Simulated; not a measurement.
# AlN (P6_3mc): Cu_Al, q = +1, part 2 of 2

One charge state (+1) of a substitutional impurity in AlN (P6_3mc), run in a cell of 72 host atoms with 1 Al taken out and 1 Cu put in.

Plane-wave PAW DFT, r2SCAN; relaxation and single points of a defect supercell at fixed charge in a uniform background.

So far: The starting structure; Geometry, r2SCAN.

## 3. Levels and charges at this geometry

Level of this step: plane-wave PAW DFT, r2SCAN; single point of a charged defect supercell on the structure relaxed with r2SCAN; PAW set soft_1.

Defect states can disperse in a cell of this size, so the energy is taken again at a 2×2×2 shifted mesh, on the relaxed structure. This run also reports how far each state near the gap is spread, and the spin density at the nuclei.

The sampling is now a 2×2×2 shifted mesh.

Contents of qp1_M3.point/input.yaml:

```yaml
crystal:
  checkpoint: "../qp1_M3.relax.run"
  host: checkpoint
total_charge: 1
basis:
  ecutwfc: 500
  xc_grid: 2
hamiltonian:
  xc: r2scan
  pseudopotentials: { kind: paw, paw: { folder: soft_1 } }
kpoints:
  mp_grid: { grid: [2, 2, 2], shift: [0.5, 0.5, 0.5] }
magnetization:
  spin_polarized: true
  initial_magnetization: 3
  spin_locking: { lock_magnetization: hard }
scf:
  occupations: { method: fermi_dirac, width: 0.01 }
  max_iter: 60
output:
  forces: true
  eigenvalues: true
  charged_corrections:
    epsilon: [4.49, 4.49, 4.72]
    static_epsilon: [8.15, 8.15, 9.65]
    defect_position: [0.444444, 0.555556, 0.499602]
  eigenstates: { localisation: true }
  populations: true
  efg: {}
checkpoint:
  read: "../qp1_M3.relax.run"
  write: "../qp1_M3.point.run"
  compress: false
  write_wavefunctions: false
  write_every: 100000
```

Started as:

```sh
dft run input.yaml --threads 4 --pin off --max-ram 15073MiB --backend cpu --events-out ev --progress --plain --runs-dir out
```

Numbers of over 12 decimals in the logs are rounded to 6 here.

The program printed:

```text
[...]
crystal.checkpoint: the structure is that of <dir>, a `relax` run, at its step 5: its result, under r2scan at a charge of 1 e; 72 atoms read, 1 with a starting moment; crystal.structure_sha256 for this input is
[...]
Crystal: 72 atoms, lattice volume = 748.907 Å³
Basis set: ecut = 500 eV, 18913 PW (Γ), exchange–correlation on 144×144×150 points (8 copies of the dense FFT grid, shifted against one another)
Bands: 225, of which v1, the nominal top of the filled ones, is band 152 counted from 1 (151 counted from 0)
Symmetry: 1 space group operations
[...]
k-points: 4 of 8 (time reversal used)
[...]
Stability of the state it starts from, as read at its close in the collinear treatment: not read, because the mixer in use, unlike msr1, does not test its closes by its own steps (another_mixer); its run was given moments
Starting moments: Σ|m| = 3 μB on 1 of 72 sites; this step starts from the density that it was given
[...]
SCF iter  10: F=-39517.611911 eV  HF=-39517.611911 eV  |F-HF|=8.97e-9  |Δ(HF+E_count)|=   3.08e-8  Δρ=1.31e-6 (↑1.14e-6 ↓1.31e-6)  dr2=2.86e-8  dr2_τ=2.82e-10  dr2_m=5.76e-10  M=3.000 μB ∫|m|=3.144 μB  ethr=3.30e-11  ⟨swp⟩=5.6  Hψ=5627  notcnv=0
SCF 1 converged in 10 iterations: F = -39517.611911 eV  dr2 = 2.86e-8
[...]
this state was not tested for a lower state beside it, because the mixer in use, unlike msr1, does not test its closes by its own steps (another_mixer; see scf.mixing.algorithm and scf.lower_state_search)
SCF converged after 10 iterations
Magnetization: 3.0000 μB (153.0000 up, 150.0000 down)
Absolute magnetization: 3.1511 μB (∫|ρ↑−ρ↓|, with the PAW one-centre terms)
[...]
Per-site moments (μB) at R_I (Å): [(-1.477089744785003e-5, 0.777812), (0.00154487, 0.773483), (0.000533856, 0.773461), [... 69 left out ...]
Free energy (F): -39517.611911 eV
[...]
Internal energy: -39517.611911 eV  (E = F + TS)
E sigma→0 (E₀):  -39517.611911 eV
Fermi energy:    7.190582 (↑ 9.694938, ↓ 7.142902) eV
[...]
--- Forces (eV/Å), atoms counted from 1 ---
  atom   1  Al     0.02573229    -0.01348455    -0.03937699
  atom   2  Al     0.11218979     0.02295790     0.04920644
  [... 6 atoms left out ...]
  atom   9  Al     0.00891311    -0.03625430    -0.03994334
  [... 1 atom left out ...]
  atom  11  N     -0.04029309    -0.06577492    -0.00727947
  [... 1 atom left out ...]
  atom  13  Al     0.03364454    -0.00997633    -0.00627554
  [... 20 atoms left out ...]
  atom  34  Cu    -0.01435339     0.00383934     0.01038868
  atom  35  N      0.05913090    -0.04036141     0.02052637
  atom  36  N     -0.04158601     0.02869948     0.03578629
  atom  37  Al     0.02811944    -0.01370034    -0.02419041
  [... 2 atoms left out ...]
  atom  40  N     -0.02884740     0.02645255     0.02658259
  [... 2 atoms left out ...]
  atom  43  N      0.03144685     0.05661310     0.00622604
  [... 1 atom left out ...]
  atom  45  Al     0.02038429    -0.01886791    -0.00868238
  [... 27 atoms left out ...]
  max |Σ_I F_I| component: 1.35e-2 eV/Å
--- PAW observables at the nuclei: V_zz in 10²¹ V/m², potentials from the cell's mean, atoms counted from 1 ---
  [... 16 lines on atoms farther from the defect left out ...]
  atom   9  Al V_zz =    +1.452187   η = 0.0561   by run symmetry: allowed
            electrostatic potential = -1230.885061 V   contact ρ = 10108.201833 e/Å³   contact ρ_s (e/Å³): all electrons -0.059694, valence -0.060076
  [... 2 lines on atoms farther from the defect left out ...]
  atom  11  N  V_zz =    +5.446694   η = 0.0688   by run symmetry: allowed
[...]
atom  13  Al V_zz =    +0.999963   η = 0.6936   by run symmetry: allowed
[...]
atom  34  Cu V_zz =    -1.091167   η = 0.0246   by run symmetry: allowed
[...]
atom  35  N  V_zz =    +5.443165   η = 0.0760   by run symmetry: allowed
[...]
atom  36  N  V_zz =    -0.073757   η = 0.1759   by run symmetry: allowed
[...]
atom  37  Al V_zz =    +0.932585   η = 0.6640   by run symmetry: allowed
[...]
atom  40  N  V_zz =    +5.420251   η = 0.0016   by run symmetry: allowed
[...]
atom  43  N  V_zz =    +5.448807   η = 0.0697   by run symmetry: allowed
[...]
atom  45  Al V_zz =    +0.994969   η = 0.6926   by run symmetry: allowed
[...]
F Makov-Payne    = n/a  (the rows are of the electrons' constant alone; dft place-levels tells what screens the charge)
[...]
--- Band table (eV; the first three rows and the last of 8) ---
[...]
[... further k-points left out ...]
--- Löwdin populations: 72 sites ---
  site symbol       q [e]    m [muB]
     0     Al      1.8543    -0.0005
     1     Al      1.8714    -0.0066
  [... 6 atoms left out ...]
     8     Al      1.8732    -0.0090
  [... 1 atom left out ...]
    10      N      5.9503     0.4928
  [... 1 atom left out ...]
    12     Al      1.8732    -0.0094
  [... 20 atoms left out ...]
    33     Cu     17.6548     0.7013
    34      N      5.9478     0.4985
    35      N      6.0700     0.0107
    36     Al      1.8735    -0.0094
  [... 2 atoms left out ...]
    39      N      5.9507     0.4896
  [... 2 atoms left out ...]
    42      N      5.9508     0.4918
  [... 1 atom left out ...]
    44     Al      1.8734    -0.0093
  [... 27 atoms left out ...]
  spilling = 0.008074 (of n_electrons = 303.000000)
```

The job ended after 2.7 min (4 threads of Intel Xeon Platinum 8375C at 2.90GHz (Ice Lake), shared host; peak memory 4.8 GiB).

Under r2SCAN at a 2×2×2 shifted mesh the largest force component on this structure is 0.12 eV/Å, so it isn't at rest in these settings.

From eigenstates.tsv, first k-point; energies on the run's zero. The participation number counts the atoms that a state is spread over, of 72; bands count from 0.

| spin | band | energy (eV) | occupation | participation | largest share on | share |
| --- | --- | --- | --- | --- | --- | --- |
| down | 144 | 6.417 | 1.00 | 39.4 | N39 | 0.05 |
| down | 145 | 6.469 | 1.00 | 39.5 | N43 | 0.05 |
| down | 146 | 6.554 | 1.00 | 38.9 | N36 | 0.07 |
| down | 147 | 6.598 | 1.00 | 38.6 | N23 | 0.05 |
| down | 148 | 6.697 | 1.00 | 39.8 | N31 | 0.04 |
| down | 149 | 6.761 | 1.00 | 40.7 | N55 | 0.04 |
| down | 150 | 7.519 | 0.00 | 5.6 | Cu34 | 0.33 |
| down | 151 | 7.724 | 0.00 | 5.8 | Cu34 | 0.31 |
| down | 152 | 7.870 | 0.00 | 5.4 | Cu34 | 0.31 |
| down | 153 | 13.026 | 0.00 | 67.6 | Al61 | 0.02 |
| down | 154 | 13.060 | 0.00 | 67.4 | Al38 | 0.02 |
| up | 147 | 6.483 | 1.00 | 37.6 | N55 | 0.06 |
| up | 148 | 6.519 | 1.00 | 35.5 | Cu34 | 0.07 |
| up | 149 | 6.654 | 1.00 | 41.9 | N63 | 0.04 |
| up | 150 | 6.693 | 1.00 | 33.5 | N35 | 0.08 |
| up | 151 | 6.719 | 1.00 | 33.6 | N11 | 0.06 |
| up | 152 | 6.840 | 1.00 | 29.0 | N40 | 0.10 |
| up | 153 | 13.005 | 0.00 | 68.1 | Al18 | 0.02 |
| up | 154 | 13.036 | 0.00 | 67.9 | Al53 | 0.02 |
| up | 155 | 13.092 | 0.00 | 67.4 | N40 | 0.02 |
| up | 156 | 13.270 | 0.00 | 62.8 | Al18 | 0.03 |
| up | 157 | 13.323 | 0.00 | 63.4 | Al61 | 0.03 |

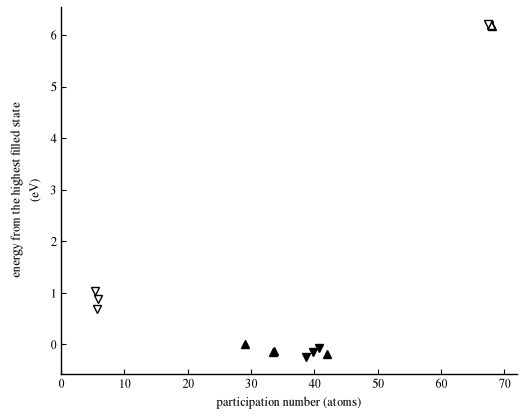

States next to the filling edge at the first k-point: energy against spread. Filled marks are occupied, open marks empty; triangles up and down are the spins.

Under r2SCAN at the first k-point of a 2×2×2 shifted mesh, the highest filled state is spin up, spread over 29 of 72 atoms, and the lowest empty one, 0.68 eV above it, is spin down, spread over 6 of 72 atoms.

Valence electrons by atom (Löwdin), nearest atoms first, with the excess over far atoms of the same element, which can also hold differences between inequivalent host sites (the log counts sites from 0):

| atom | distance from the centre (Å) | electrons | excess |
| --- | --- | --- | --- |
| Cu34 | 0.01 | 17.655 | - |
| N11 | 1.93 | 5.950 | -0.108 |
| N43 | 1.93 | 5.951 | -0.108 |
| N35 | 1.94 | 5.948 | -0.111 |
| N40 | 1.94 | 5.951 | -0.108 |
| Al13 | 3.09 | 1.873 | 0.018 |
| Al45 | 3.09 | 1.873 | 0.018 |
| Al9 | 3.09 | 1.873 | 0.018 |

The largest moments in the atoms' spheres: Cu34 0.85, N35 0.33, N40 0.33, N11 0.33, N43 0.33, N59 0.04 μB.

Isotropic hyperfine couplings from the contact spin densities (Fermi contact term with core polarisation, no dipolar part), the largest:

| atom | isotope | distance from the centre (Å) | contact spin density (e/Å³) | A (MHz) |
| --- | --- | --- | --- | --- |
| Cu34 | 63Cu | 0.01 | -2.95 | -172.6 |
| N11 | 14N | 1.93 | 0.622 | 9.9 |
| N43 | 14N | 1.93 | 0.619 | 9.9 |
| N35 | 14N | 1.94 | 0.618 | 9.9 |
| N40 | 14N | 1.94 | 0.606 | 9.7 |
| Al37 | 27Al | 3.09 | -0.0700 | -4.0 |
| Al13 | 27Al | 3.09 | -0.0697 | -4.0 |
| Al45 | 27Al | 3.09 | -0.0693 | -4.0 |
| Al41 | 27Al | 3.10 | -0.0598 | -3.4 |
| Al9 | 27Al | 3.09 | -0.0597 | -3.4 |

From the caveats of place-levels on the r2SCAN run of this state at a 2×2×2 shifted mesh, each cut to its opening words:

- charge +1 (3 μB): flagged: stability check not made

## 4. What came out

```json
{
  "charge": "+1",
  "total moment": "3.00 μB, locked in the input",
  "energy gained in the first finished relaxation of this state as set up": "2.25 eV, from the randomly displaced start",
  "largest displacement from the ideal sites": "0.05 Å",
  "neighbours of Cu34": "N 1.93, N 1.93, N 1.93, N 1.95, N 3.09, Al 3.09, Al 3.09, Al 3.09, Al 3.09, Al 3.10, Al 3.10, Al 3.12, Al 3.13, Al 3.13 Å",
  "correction by place-levels, image charge and alignment (r2SCAN)": "0.33 eV",
  "move of Cu34 off its site": "0.01 Å",
  "highest filled state at the first k-point": "spin up, spread over 29 of 72 atoms",
  "lowest empty state at the first k-point": "0.68 eV above it, spin down, spread over 6 of 72 atoms",
  "largest moment in an atom's sphere": "0.85 μB on Cu34",
  "largest contact hyperfine coupling": "-173 MHz (63Cu, Cu34)"
}
```

**Reading.** At charge +1 the cell relaxes by 2.25 eV from its start (a figure that depends in part on that start) in its first finished relaxation; after the last one (r2SCAN) atoms stand up to 0.05 Å from the ideal sites; at the first k-point the highest filled state is spread over 29 of 72 atoms and the lowest empty one lies 0.68 eV above it. place-levels (r2SCAN) holds charge +1 at 3 μB (lowest) and 1 μB (0.22 eV over the lowest), and puts (+1/0) at 0.39 eV above the valence top, with a gap of 4.88 eV. The energy fell by 2.248 eV from the randomly displaced start; against the sites as typed, N35 ends farthest off, by 0.05 Å, once the mean shift is taken out. Against a neutral run at the same places, place-levels reads the difference in charge as narrow (1.06 Å where it is widest against the cell, wide from 1.40 Å); the carrier so read can be that of either run. Keep in mind: r2SCAN makes the gap too small and tends to spread out bound carriers; force components of up to 0.12 eV/Å remain in a run at the final settings.

[Logs are printed without paths, hosts, clocks, repeated set-up lines and the standing remarks that a program may print on its own settings, such as how far it seeks lower states.]

[Hosts, paths, dates, database ids (printed as entryN), source tags and the programs' standing remarks are cut or masked in the printed files.]

[A defect's name tells the site on which it was built; relaxed atoms can leave that site.]

[For some hosts the program warned that the k-mesh of the response run may be too coarse for force constants and the static dielectric constant; such warnings are not shown here.]
